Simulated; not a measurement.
# Structure of Ti₅O₉

Ti₅O₉ in the triclinic space group P1̄; a = 5.545 Å, b = 7.099 Å, c = 8.440 Å, α = 69.5°, β = 75.1° and γ = 71.4°. Cell and atoms were relaxed with PBEsol.

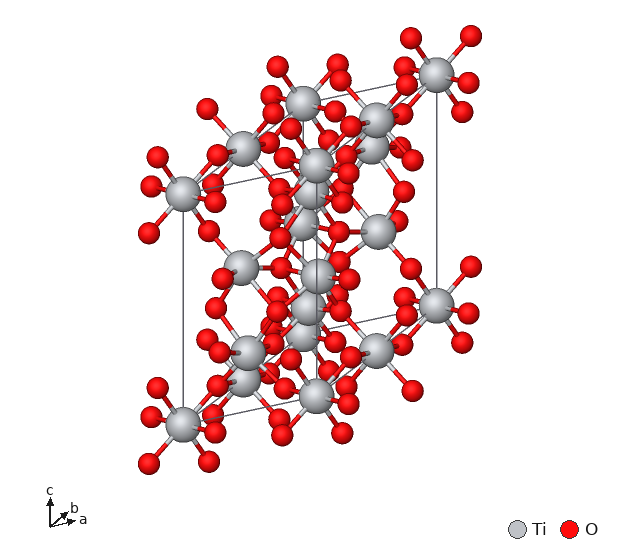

The frame is the conventional cell. Atoms beyond the cell are drawn where they complete the neighbours of those inside.

Of the 10 Ti atoms in the cell, 4 have six O neighbours, 1.85–2.15 Å away. The other 6 have six O neighbours, 1.90–2.09 Å away, at the corners of a distorted octahedron. Taken together, the bonds run through the whole crystal in three dimensions.

The conventional cell holds 2 formula units in 290.8 Å³, which makes a density of 4.38 g/cm³. The run says nothing on whether this crystal structure is the stable one.

Measured cost: 34 min on 4 threads of Intel Xeon Platinum 8375C at 2.90GHz (Ice Lake), shared host (cell relaxation, PBEsol, spin-polarised, Ti5O9, 28 atoms, k-mesh 8×6×5, cutoff 420 eV).
